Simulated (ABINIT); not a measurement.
# Quasiparticle gap of BaO (Fm-3m) in ABINIT

How does a plane-wave GW calculation on BaO (Fm-3m) run from the first input to the gap?

Main program and level: ABINIT 10.8.3; LDA and many-body steps on it, plane waves.

The database entry behind the starting cell differs from later determinations by our own check (about 0.7 % short), so it need not match the best structure at ambient conditions.

### 1. The starting structure

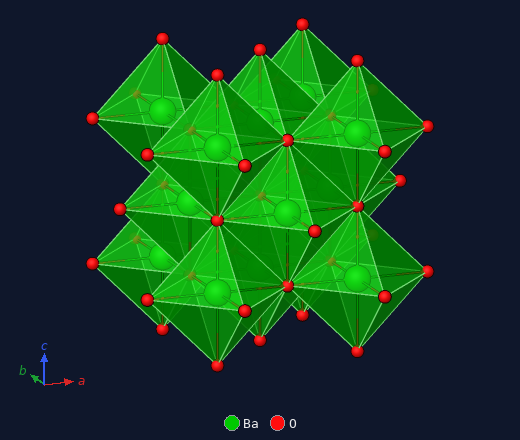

Start, viewed slightly off an axis; barium green, oxygen red. This picture shows the conventional cell, with its axes. Some periodic images of atoms are drawn too.

The cell and positions come from the Crystallography Open Database and are kept as given unless a step says otherwise. Spin-orbit coupling is left out unless a step names it.

### 2. Ground state

This step: ABINIT 10.8.3; DFT, LDA, plane waves, norm-conserving pseudopotentials.

The ground-state density comes first.

run.abi reads:

```
acell 3*1.0 Angstrom
rprim 
  -0.000000000000 2.750000000000 2.750000000000
  2.750000000000 -0.000000000000 2.750000000000
  2.750000000000 2.750000000000 -0.000000000000
ntypat 2
znucl 56 8
natom 2
typat 1 2
xred 
  0.000000000000 0.000000000000 0.000000000000
  0.500000000000 0.500000000000 0.500000000000
pp_dirpath "pseudos"
pseudos "Ba.upf, O.upf"
ecut 36
ngkpt 6 6 6
nshiftk 1
shiftk 0 0 0
kptopt 1
chksymbreak 0
nband 13
occopt 1
tolvrs 1e-10
nstep 60
prtwf 0
optforces 0
optstress 0
indata_prefix "in"
outdata_prefix "out"
tmpdata_prefix "tmp"
```

Started as:

```
> OMP_NUM_THREADS=1 mpirun -n 4 abinit run.abi > log
```

Numbers of over 12 decimals in the logs are rounded to 6 here.

What it wrote:

```text
.Version 10.8.3 of ABINIT. v10.8.2 released Aug 2026.

 Symmetries : space group Fm -3 m (#225); Bravais cF (face-center cubic)
================================================================================
 Values of the parameters that define the memory need of the present run
     intxc =       0    ionmov =       0      iscf =       7    lmnmax =       6
     lnmax =       6     mgfft =      40  mpssoang =       3    mqgrid =    3001
     natom =       2  nloc_mem =       1    nspden =       1   nspinor =       1
    nsppol =       1      nsym =      48    n1xccc =    2501    ntypat =       2
    occopt =       1   xclevel =       1
-    mband =          13        mffmem =           1         mkmem =           4
       mpw =        2909          nfft =       64000          nkpt =          16
================================================================================
  Rough estimation (10% accuracy) of disk space for files :
================================================================================

--------------------------------------------------------------------------------
------------- Echo of variables that govern the present computation ------------
--------------------------------------------------------------------------------
 -outvars: echo values of preprocessed input variables --------
            acell      1.8897261259E+00  1.8897261259E+00  1.8897261259E+00 Bohr

      chksymbreak           0
             ecut      3.60000000E+01 Hartree
-          fftalg         312

              ixc       -1012
              kpt      0.00000000E+00  0.00000000E+00  0.00000000E+00
                       1.66666667E-01  0.00000000E+00  0.00000000E+00
                       3.33333333E-01  0.00000000E+00  0.00000000E+00
                       5.00000000E-01  0.00000000E+00  0.00000000E+00
                       1.66666667E-01  1.66666667E-01  0.00000000E+00
                       3.33333333E-01  1.66666667E-01  0.00000000E+00
                       5.00000000E-01  1.66666667E-01  0.00000000E+00
                      -3.33333333E-01  1.66666667E-01  0.00000000E+00
                      -1.66666667E-01  1.66666667E-01  0.00000000E+00
   [... 5 further rows ...]
                      -3.33333333E-01  3.33333333E-01  1.66666667E-01
                      -3.33333333E-01  5.00000000E-01  1.66666667E-01
         kptrlatt        6    0    0      0    6    0      0    0    6
          kptrlen      4.40958592E+01
P           mkmem           4
            natom           2
            nband          13
            ngfft          40      40      40
             nkpt          16
            nstep          60
             nsym          48
           ntypat           2
              occ      2.000000  2.000000  2.000000  2.000000  2.000000  2.000000
                       2.000000  2.000000  0.000000  0.000000  0.000000  0.000000
                       0.000000
        optforces           0
        optstress           0
            prtwf           0
            rprim     -0.0000000000E+00  2.7500000000E+00  2.7500000000E+00
[...]
spgroup         225

           tolvrs      1.00000000E-10

             xred      0.0000000000E+00  0.0000000000E+00  0.0000000000E+00
[...]
znucl       56.00000    8.00000

================================================================================

 chkinp: Checking input parameters for consistency.

================================================================================
== DATASET  1 ==================================================================
-   mpi_nproc: 4, omp_nthreads: 1 (-1 if OMP is not activated)

--- !DatasetInfo
iteration_state: {dtset: 1, }
dimensions: {natom: 2, nkpt: 16, mband: 13, nsppol: 1, nspinor: 1, nspden: 1, mpw: 2909, }
cutoff_energies: {ecut:  36.0, pawecutdg:  -1.0, }
electrons: {nelect:   1.60000000E+01, charge:   0.00000000E+00, occopt:   1.00000000E+00, tsmear:   1.00000000E-02, }

 Real(R)+Recip(G) space primitive vectors, cartesian coordinates (Bohr,Bohr^-1):
 R(1)=  0.0000000  5.1967468  5.1967468  G(1)= -0.0962140  0.0962140  0.0962140
 R(2)=  5.1967468  0.0000000  5.1967468  G(2)=  0.0962140 -0.0962140  0.0962140
 R(3)=  5.1967468  5.1967468  0.0000000  G(3)=  0.0962140  0.0962140 -0.0962140
 Unit cell volume ucvol=  2.8068854E+02 bohr^3
 Angles (23,13,12)=  6.00000000E+01  6.00000000E+01  6.00000000E+01 degrees

 getcut: wavevector=  0.0000  0.0000  0.0000  ngfft=  40  40  40
         ecut(hartree)=     36.000   => boxcut(ratio)=   2.01510

--- Pseudopotential description ------------------------------------------------
- Ba Generated using ONCVPSP code by D. R. Hamann
- 56.00000  10.00000  180309                  znucl, zion, pspdat
12 -1012 2 -1 1912                            pspcod,pspxc,lmax,lloc,mmax
     nproj     2     2     2
  pspatm : epsatm=   25.95172157
         --- l  ekb(1:nproj) -->
[...]
pspatm: atomic psp has been read  and splines computed

- O Generated using ONCVPSP code by D. R. Hamann
-  8.00000   6.00000  201201                  znucl, zion, pspdat
12 -1012 2 -1 926                             pspcod,pspxc,lmax,lloc,mmax
     nproj     2     2     1
  pspatm : epsatm=    6.27558587
         --- l  ekb(1:nproj) -->
[...]
1   -4.798959   -1.172522
             2   -1.033686
 pspatm: atomic psp has been read  and splines computed

   5.15636919E+02                                ecore*ucvol(ha*bohr**3)
--------------------------------------------------------------------------------

_setup2: Arith. and geom. avg. npw (full set) are    2900.005    2899.988

================================================================================

--- !BeginCycle
iteration_state: {dtset: 1, }
solver: {iscf: 7, nstep: 60, nline: 4, wfoptalg: 0, }
tolerances: {tolvrs: 1.00E-10, }

     iter   Etot(hartree)      deltaE(h)  residm     vres2
 ETOT  1  -44.552317118835    -4.455E+01 6.892E-02 1.083E+03
 ETOT  2  -43.871688508275     6.806E-01 6.182E-03 3.543E+03
 ETOT  3  -44.750051378876    -8.784E-01 1.753E-02 1.521E+02
 ETOT  4  -44.785994814306    -3.594E-02 3.965E-03 3.769E+00
 ETOT  5  -44.787074140366    -1.079E-03 2.748E-03 6.982E-02
 ETOT  6  -44.787072792815     1.348E-06 2.815E-03 7.621E-02
 ETOT  7  -44.787084689086    -1.190E-05 3.617E-04 5.049E-04
 ETOT  8  -44.787084863858    -1.748E-07 2.068E-04 1.613E-05
 ETOT  9  -44.787084870836    -6.978E-09 6.226E-05 8.412E-07
 ETOT 10  -44.787084870997    -1.615E-10 7.589E-05 1.443E-09
 ETOT 11  -44.787084870998    -6.395E-14 2.489E-05 3.318E-11

 At SCF step   11       vres2   =  3.32E-11 < tolvrs=  1.00E-10 =>converged.

--- !ResultsGS
iteration_state: {dtset: 1, }
comment   : Summary of ground state results
lattice_vectors:
- [ -0.0000000,   5.1967468,   5.1967468, ]
- [  5.1967468,  -0.0000000,   5.1967468, ]
- [  5.1967468,   5.1967468,  -0.0000000, ]
lattice_lengths: [   7.34931,    7.34931,    7.34931, ]
lattice_angles: [ 60.000,  60.000,  60.000, ] # degrees, (23, 13, 12)
lattice_volume:   2.8068854E+02
convergence: {deltae: -6.395E-14, res2:  3.318E-11, residm:  2.489E-05, diffor:  0.000E+00, }
etotal    :  -4.47870849E+01
entropy   :   0.00000000E+00
fermie    :   2.00147958E-01
cartesian_stress_tensor: null
pressure_GPa: null
xred      :
- [  0.0000E+00,   0.0000E+00,   0.0000E+00, Ba]
- [  5.0000E-01,   5.0000E-01,   5.0000E-01,  O]
cartesian_forces: null
force_length_stats: {min: null, max: null, mean: null, }

 Integrated electronic density in atomic spheres:
 ------------------------------------------------
 Atom  Sphere_radius  Integrated_density
    1        2.00000          5.29230545
    2        2.00000          6.04689360
================================================================================

 ----iterations are completed or convergence reached----

 Mean square residual over all n,k,spin=   13.592E-08; max=  24.892E-06
 reduced coordinates (array xred) for    2 atoms
       0.000000000000      0.000000000000      0.000000000000
       0.500000000000      0.500000000000      0.500000000000
 rms dE/dt=  0.0000E+00; max dE/dt=  0.0000E+00; dE/dt below (all hartree)
    1       0.000000000000      0.000000000000      0.000000000000
    2       0.000000000000      0.000000000000      0.000000000000

 cartesian coordinates (angstrom) at end:
    1      0.000000     0.000000     0.000000
    2      2.750000     2.750000     2.750000
 length scales=  1.889726125908  1.889726125908  1.889726125908 bohr
              =  1.000000000000  1.000000000000  1.000000000000 angstroms
 prteigrs : about to open file out_EIG
 Fermi (or HOMO) energy (hartree) =   0.20015   Average Vxc (hartree)=  -0.38291
 Eigenvalues (hartree) for nkpt=  16  k points:
 kpt#   1, nband= 13, wtk=  0.00463, kpt=  0.0000  0.0000  0.0000 (reduced coord)
  -0.74914   -0.34096   -0.17546   -0.17546   -0.17546    0.18349    0.18349    0.18349
   0.32599    0.37068    0.37068    0.37068    0.45780
 prteigrs : prtvol=0 or 1, do not print more k-points.

--- !EnergyTerms
iteration_state     : {dtset: 1, }
comment             : Components of total free energy in Hartree
kinetic             :  1.75390228265098E+01
hartree             :  7.07563962521190E+00
xc                  : -1.08359486468419E+01
Ewald energy        : -3.62875665574323E+01
psp_core            :  1.83704301511493E+00
local_psp           : -2.50300405908424E+01
non_local_psp       :  9.14765457282376E-01
total_energy        : -4.47870848709976E+01
total_energy_eV     : -1.21871866525625E+03
band_energy         : -2.36862249590979E+00

== END DATASET(S) ==============================================================
================================================================================

 -outvars: echo values of variables after computation  --------
           etotal     -4.4787084871E+01
            nband          13
             nkpt          16
          spgroup         225
 [... the other variables as echoed above ...]

 Calculation completed.
```

The job ended after 7.9 s (4 MPI ranks of Arm Neoverse V1, shared host; peak memory 0.28 GiB).

This step gave:

- total energy: -1218.7187 eV
- gap: 1.801 eV
- k of the valence top: 0.5, 0.5, 0
- k of the conduction bottom: 0.5, 0.5, 0
- least direct gap: 1.801 eV

The gap is direct, at (0.500, 0.500, 0.000).

### 3. Bands along the symmetry lines

Levels along a band path, at the cheap level, show where the edges lie and whether the meshes to come will hold them.

run.abi reads:

```
acell 3*1.0 Angstrom
rprim 
  -0.000000000000 2.750000000000 2.750000000000
  2.750000000000 -0.000000000000 2.750000000000
  2.750000000000 2.750000000000 -0.000000000000
ntypat 2
znucl 56 8
natom 2
typat 1 2
xred 
  0.000000000000 0.000000000000 0.000000000000
  0.500000000000 0.500000000000 0.500000000000
pp_dirpath "pseudos"
pseudos "Ba.upf, O.upf"
ecut 36
iscf -2
irdden 1
kptopt 0
nkpt 50
kpt 
  0.00000000 0.00000000 0.00000000
  0.06250000 0.00000000 0.06250000
  0.12500000 0.00000000 0.12500000
  0.18750000 0.00000000 0.18750000
  0.25000000 0.00000000 0.25000000
  0.31250000 0.00000000 0.31250000
  0.37500000 0.00000000 0.37500000
  0.43750000 0.00000000 0.43750000
  0.50000000 0.00000000 0.50000000
  0.51562500 0.03125000 0.51562500
  0.53125000 0.06250000 0.53125000
  0.54687500 0.09375000 0.54687500
  0.56250000 0.12500000 0.56250000
  0.57812500 0.15625000 0.57812500
  0.59375000 0.18750000 0.59375000
  0.60937500 0.21875000 0.60937500
  0.62500000 0.25000000 0.62500000
  0.37500000 0.37500000 0.75000000
  0.32812500 0.32812500 0.65625000
  0.28125000 0.28125000 0.56250000
  0.23437500 0.23437500 0.46875000
  0.18750000 0.18750000 0.37500000
  0.14062500 0.14062500 0.28125000
  0.09375000 0.09375000 0.18750000
  0.04687500 0.04687500 0.09375000
  0.00000000 0.00000000 0.00000000
  0.06250000 0.06250000 0.06250000
  0.12500000 0.12500000 0.12500000
  0.18750000 0.18750000 0.18750000
  0.25000000 0.25000000 0.25000000
  0.31250000 0.31250000 0.31250000
  0.37500000 0.37500000 0.37500000
  0.43750000 0.43750000 0.43750000
  0.50000000 0.50000000 0.50000000
  0.50000000 0.46875000 0.53125000
  0.50000000 0.43750000 0.56250000
  0.50000000 0.40625000 0.59375000
  0.50000000 0.37500000 0.62500000
  0.50000000 0.34375000 0.65625000
  0.50000000 0.31250000 0.68750000
  0.50000000 0.28125000 0.71875000
  0.50000000 0.25000000 0.75000000
  0.50000000 0.21875000 0.71875000
  0.50000000 0.18750000 0.68750000
  0.50000000 0.15625000 0.65625000
  0.50000000 0.12500000 0.62500000
  0.50000000 0.09375000 0.59375000
  0.50000000 0.06250000 0.56250000
  0.50000000 0.03125000 0.53125000
  0.50000000 0.00000000 0.50000000
istwfk *1
nband 15
nbdbuf 2
tolwfr 1e-08
nstep 40
prtwf 0
prtvol 0
indata_prefix "in"
outdata_prefix "out"
tmpdata_prefix "tmp"
```

What it wrote:

```text
.Version 10.8.3 of ABINIT. v10.8.2 released Aug 2026.

 Symmetries : space group Fm -3 m (#225); Bravais cF (face-center cubic)
[... echo of the input left out ...]
== DATASET  1 ==================================================================
-   mpi_nproc: 4, omp_nthreads: 1 (-1 if OMP is not activated)

--- !DatasetInfo
iteration_state: {dtset: 1, }
dimensions: {natom: 2, nkpt: 50, mband: 15, nsppol: 1, nspinor: 1, nspden: 1, mpw: 2922, }
cutoff_energies: {ecut:  36.0, pawecutdg:  -1.0, }
electrons: {nelect:   1.60000000E+01, charge:   0.00000000E+00, occopt:   1.00000000E+00, tsmear:   1.00000000E-02, }

 Real(R)+Recip(G) space primitive vectors, cartesian coordinates (Bohr,Bohr^-1):
 R(1)=  0.0000000  5.1967468  5.1967468  G(1)= -0.0962140  0.0962140  0.0962140
 R(2)=  5.1967468  0.0000000  5.1967468  G(2)=  0.0962140 -0.0962140  0.0962140
 R(3)=  5.1967468  5.1967468  0.0000000  G(3)=  0.0962140  0.0962140 -0.0962140
 Unit cell volume ucvol=  2.8068854E+02 bohr^3
 Angles (23,13,12)=  6.00000000E+01  6.00000000E+01  6.00000000E+01 degrees

 getcut: wavevector=  0.0000  0.0000  0.0000  ngfft=  40  40  40
         ecut(hartree)=     36.000   => boxcut(ratio)=   2.01510

--- Pseudopotential description ------------------------------------------------
- Ba Generated using ONCVPSP code by D. R. Hamann
- 56.00000  10.00000  180309                  znucl, zion, pspdat
12 -1012 2 -1 1912                            pspcod,pspxc,lmax,lloc,mmax
     nproj     2     2     2
  pspatm : epsatm=   25.95172157
         --- l  ekb(1:nproj) -->
             0    6.668455    0.685657
             1    5.046948    0.410312
             2    2.551809    0.419281
 pspatm: atomic psp has been read  and splines computed

- O Generated using ONCVPSP code by D. R. Hamann
-  8.00000   6.00000  201201                  znucl, zion, pspdat
12 -1012 2 -1 926                             pspcod,pspxc,lmax,lloc,mmax
     nproj     2     2     1
  pspatm : epsatm=    6.27558587
         --- l  ekb(1:nproj) -->
[...]
2   -1.033686
 pspatm: atomic psp has been read  and splines computed

--------------------------------------------------------------------------------

================================================================================
 prteigrs : about to open file out_EIG
 Non-SCF case, kpt    1 (  0.00000  0.00000  0.00000), residuals and eigenvalues=
  2.93E-09  6.09E-09  1.24E-09  1.20E-09  3.14E-09  2.49E-09  5.38E-09  9.22E-09
  1.06E-09  1.65E-09  4.59E-09  8.47E-09  8.13E-09  9.41E-09  1.49E-09
 -7.4914E-01 -3.4096E-01 -1.7546E-01 -1.7546E-01 -1.7546E-01  1.8349E-01
  1.8349E-01  1.8349E-01  3.2599E-01  3.7068E-01  3.7068E-01  3.7068E-01
[...]
Non-SCF case, kpt    2 (  0.06250  0.00000  0.06250), residuals and eigenvalues=
  2.72E-09  1.42E-09  2.45E-09  4.23E-09  6.96E-09  3.07E-09  1.90E-09  1.76E-09
[...]
2.81E-09  4.53E-09  3.23E-09  5.36E-09  8.30E-09  1.28E-09  2.20E-09  5.94E-09
  3.90E-09  5.86E-09  5.83E-09  6.80E-09  2.43E-09  3.01E-09  9.98E-09
[...]
Non-SCF case, kpt   49 (  0.50000  0.03125  0.53125), residuals and eigenvalues=
[...]
Non-SCF case, kpt   50 (  0.50000  0.00000  0.50000), residuals and eigenvalues=
[...]
-7.3595E-01 -3.4828E-01 -2.3512E-01 -1.9901E-01 -1.9901E-01  1.9206E-01
  1.9206E-01  2.0015E-01  2.6634E-01  4.2303E-01  5.3345E-01  5.3729E-01
[...]
--- !ResultsGS
iteration_state: {dtset: 1, }
comment   : Summary of ground state results
lattice_vectors:
- [ -0.0000000,   5.1967468,   5.1967468, ]
- [  5.1967468,  -0.0000000,   5.1967468, ]
- [  5.1967468,   5.1967468,  -0.0000000, ]
lattice_lengths: [   7.34931,    7.34931,    7.34931, ]
lattice_angles: [ 60.000,  60.000,  60.000, ] # degrees, (23, 13, 12)
lattice_volume:   2.8068854E+02
convergence: {deltae:  0.000E+00, res2:  0.000E+00, residm:  9.918E-09, diffor:  0.000E+00, }
etotal    :  -4.47870849E+01
entropy   :   0.00000000E+00
fermie    :   2.00147958E-01
cartesian_stress_tensor: null
pressure_GPa: null
xred      :
- [  0.0000E+00,   0.0000E+00,   0.0000E+00, Ba]
- [  5.0000E-01,   5.0000E-01,   5.0000E-01,  O]
cartesian_forces: null
force_length_stats: {min: null, max: null, mean: null, }

 Integrated electronic density in atomic spheres:
 ------------------------------------------------
 Atom  Sphere_radius  Integrated_density
[...]
================================================================================

 ----iterations are completed or convergence reached----

 Mean square residual over all n,k,spin=   44.688E-10; max=  99.177E-10
 reduced coordinates (array xred) for    2 atoms
       0.000000000000      0.000000000000      0.000000000000
       0.500000000000      0.500000000000      0.500000000000

 cartesian coordinates (angstrom) at end:
    1      0.000000     0.000000     0.000000
    2      2.750000     2.750000     2.750000
 length scales=  1.889726125908  1.889726125908  1.889726125908 bohr
              =  1.000000000000  1.000000000000  1.000000000000 angstroms
 prteigrs : about to open file out_EIG
 Eigenvalues (hartree) for nkpt=  50  k points:
 kpt#   1, nband= 15, wtk=  1.00000, kpt=  0.0000  0.0000  0.0000 (reduced coord)
[...]
kpt#   2, nband= 15, wtk=  1.00000, kpt=  0.0625  0.0000  0.0625 (reduced coord)
[...]
kpt#   3, nband= 15, wtk=  1.00000, kpt=  0.1250  0.0000  0.1250 (reduced coord)
[...]
kpt#  49, nband= 15, wtk=  1.00000, kpt=  0.5000  0.0313  0.5313 (reduced coord)
  -0.73594   -0.34863   -0.23482   -0.19941   -0.19819    0.19013    0.19182    0.19995
   0.26830    0.42467    0.52495    0.53444    0.56743    0.57859    0.68642
 kpt#  50, nband= 15, wtk=  1.00000, kpt=  0.5000  0.0000  0.5000 (reduced coord)
  -0.73595   -0.34828   -0.23512   -0.19901   -0.19901    0.19206    0.19206    0.20015
   0.26634    0.42303    0.53345    0.53729    0.56740    0.56740    0.69560

== END DATASET(S) ==============================================================
================================================================================

 -outvars: echo values of variables after computation  --------
            nband          15
             nkpt          50
          spgroup         225
 [... the other variables as echoed above ...]

 Calculation completed.
```

Run time: 9 s. Hardware: 4 MPI ranks; peak memory 0.27 GiB.

This step gave:

```yaml
gap: 1.801 eV
k_of_the_valence_top: 0.5, 0, 0.5
k_of_the_conduction_bottom: 0.5, 0, 0.5
least_direct_gap: 1.801 eV
```

The gap is 1.801 eV, as in the run before at this level.

The electronic bands at the labelled points (eV, zero at the top of the highest filled band; v1 is the highest filled band, c1 the lowest empty one):

```csv
point,v4,v3,v2,v1,c1,c2,c3,c4
Γ,-10.22,-0.45,-0.45,-0.45,3.42,4.64,4.64,4.64
X,-10.86,-0.22,-0.22,0.00,1.80,6.06,9.07,9.17
U,-10.69,-1.02,-0.82,-0.16,3.28,6.49,7.12,8.71
jump to K,-10.69,-1.02,-0.82,-0.16,3.28,6.49,7.12,8.71
Γ,-10.22,-0.45,-0.45,-0.45,3.42,4.64,4.64,4.64
L,-10.35,-2.15,-1.60,-1.60,4.87,7.23,7.23,7.96
W,-10.27,-1.45,-0.23,-0.23,4.49,4.49,6.98,9.92
X,-10.86,-0.22,-0.22,0.00,1.80,6.06,9.07,9.17
```

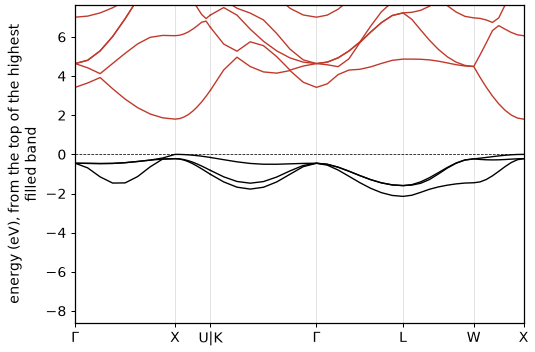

Electronic bands along the path; lines of filled and empty bands in two colours.

[end of part 1 of 2]

[Paths, hosts, dates, memory and timing lines, banners, echoed tables and standing remarks are left out of the program output.]

[Logs are printed without paths, hosts, clocks, repeated set-up lines and the standing remarks that a program may print on its own settings, such as how far it seeks lower states.]

[Runs of the session that timed out or met a known fault of the program may be left out.]

[Hosts, paths, dates, database ids (printed as entryN), source tags and the programs' standing remarks are cut or masked in the printed files.]

[G0W0 gaps are taken among the corrected bands and points alone; a level outside them can change the order at an edge.]

[Where the unnamed code stands beside ABINIT at settings called matched, ABINIT's density can come from a denser mesh and the files from another edition; pairs whose starting gaps differed by over 0.03 eV were left out, so agreement reads better than it is.]
